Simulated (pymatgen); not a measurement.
# X-ray and neutron powder patterns of V₂O₃

V₂O₃, cubic, space group Ia3̄ (No. 206); a = 9.574 Å (computed by DFT). The two patterns below are simulations from the same structure, for X-rays of 0.4959 Å and neutrons of 1.5402 Å (without magnetic scattering). The axis Q = 4π sin θ/λ doesn’t depend on the wavelength, so lines of the same planes stand at the same place.

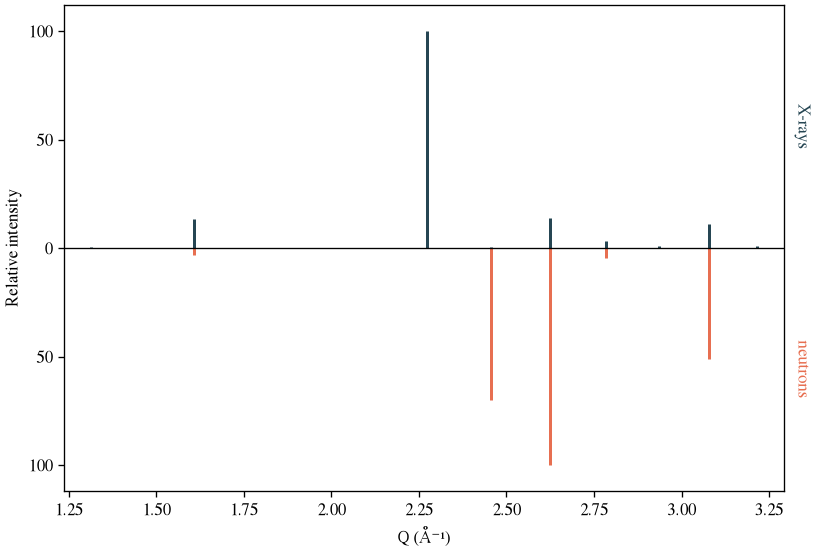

In the range that both cover, (222) (d = 2.764 Å) is the strongest line with X-rays and (400) (d = 2.393 Å) with neutrons. (400) goes from 14 % with X-rays to 100 % with neutrons. X-rays scatter from electrons, so V with 23 of them outweighs O with 8, and the atoms' scattering falls off towards high Q. Neutrons scatter from nuclei, without such a fall-off, and with scattering lengths that have nothing to do with the number of electrons: −0.4 fm for V and 5.8 fm for O. The negative sign of V means a phase opposite to that of the other nuclei. Both patterns are scaled to their strongest line in the range shown; lines under about 1 % are missing. Whether V₂O₃ takes this structure at room conditions isn't tested here.

What the underlying runs cost (pymatgen, V2O3), all on 1 thread of Arm Neoverse N1, shared host:

| run | wall time |
| --- | --- |
| X-ray powder pattern | 3.4 s |
| neutron powder pattern | 3 s |
